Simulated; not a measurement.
# F_i in LiF by PBEsol and r²SCAN

An F interstitial, placed in a void with 8 neighbours (F_i) in LiF (Fm3̄m), in a supercell of 54 atoms, run with PBEsol and with r²SCAN, both on PBEsol geometries, the first with 2 × 2 × 2 k-points, the second with 1 × 1 × 1 k-points. Chemical potentials are those of the pure elements in each functional. For F this is the F-rich limit, where the defect costs the least; other conditions shift all charge states alike. Each panel has its own valence edge at zero. The table lists the levels that lie inside the gap in both.

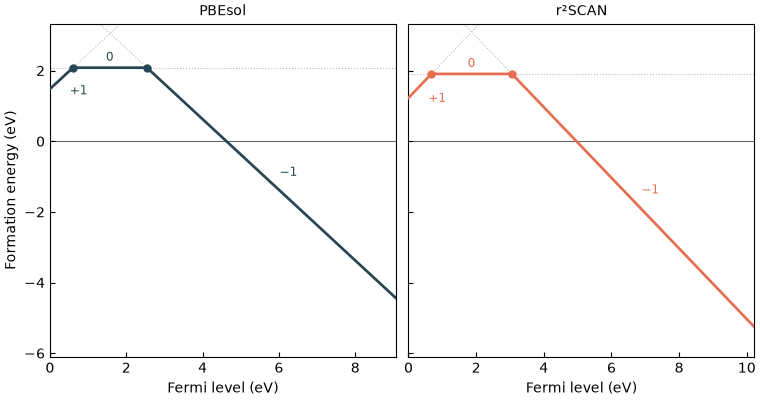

| level above the valence edge (eV) | PBEsol | r²SCAN |
| --- | --- | --- |
| ε(+1/0) | 0.60 | 0.68 |
| ε(0/−1) | 2.54 | 3.06 |
| gap | 9.06 | 10.22 |

The gap opens from 9.06 eV in PBEsol to 10.22 eV in r²SCAN. Through the gap the lowest state goes +1 → 0 → −1 in both. Of the levels inside both gaps, counted from each one's valence edge, ε(0/−1) moves the most, up by 0.52 eV. The k-points differ too, so differences of a tenth of an eV needn't come from the functional. Charge states from +1 to −1 were run. Only this site was run; in some charge states another one may be lower. Where a line runs below zero the crystal would take up the defect until the Fermi level has moved. Dotted lines continue the other charge states.

Values given without a source come from calculations.

Measured cost of this study's runs, whether or not they are used above, all on 4 threads of AMD EPYC 7R13 (Zen 3), shared host:

| run | level | formula | atoms | charge | k-mesh | cutoff | runs | wall time |
| --- | --- | --- | --- | --- | --- | --- | --- | --- |
| relaxation of atoms | PBEsol | Li27F28 | 55 | -1 to +1 | 1×1×1 | 420 eV | 2 | 20 to 85 s each |
| relaxation of atoms | PBEsol, spin-polarised | Li27F28 | 55 | 0 to +1 | 1×1×1 | 420 eV | 2 | 71 s to 2.6 min each |
| SCF and bands | PBEsol | LiF | 2 | 0 | 3×3×3 to 6×6×6 | 420 eV | 2 | 0.74 to 0.86 s each |
| SCF, from a saved state | PBEsol | Li27F28 | 55 | -1 to +1 | 2×2×2 | 420 eV | 2 | 21 to 24 s each |
| SCF, from a saved state | PBEsol, spin-polarised | Li27F28 | 55 | 0 | 2×2×2 | 420 eV | 3 | 49 to 80 s each |
| SCF and fields at the nuclei, from a saved state | PBEsol, spin-polarised | Li27F28 | 55 | 0 to +1 | 2×2×2 | 420 eV | 2 | 56 to 65 s each |
| place-levels (post-processing) | PBEsol | Li27F28 | 55 | 0 | – | – | 1 | 0.5 s |
| SCF | r2SCAN | Li27F28 | 55 | -1 to +1 | 1×1×1 | 500 eV | 2 | 13 s each |
| SCF | r2SCAN, spin-polarised | Li27F28 | 55 | 0 to +1 | 1×1×1 | 500 eV | 2 | 29 s each |
| SCF | r2SCAN | LiF | 54 | 0 | 1×1×1 | 500 eV | 1 | 10 s |
| SCF and bands | r2SCAN | LiF | 2 | 0 | 12×12×12 | 500 eV | 1 | 1.4 s |
| place-levels (post-processing) | r2SCAN | Li27F28 | 55 | 0 | – | – | 1 | 0.33 s |

Each time is that of one step. Some steps read the files of earlier runs, which need not all be listed here.
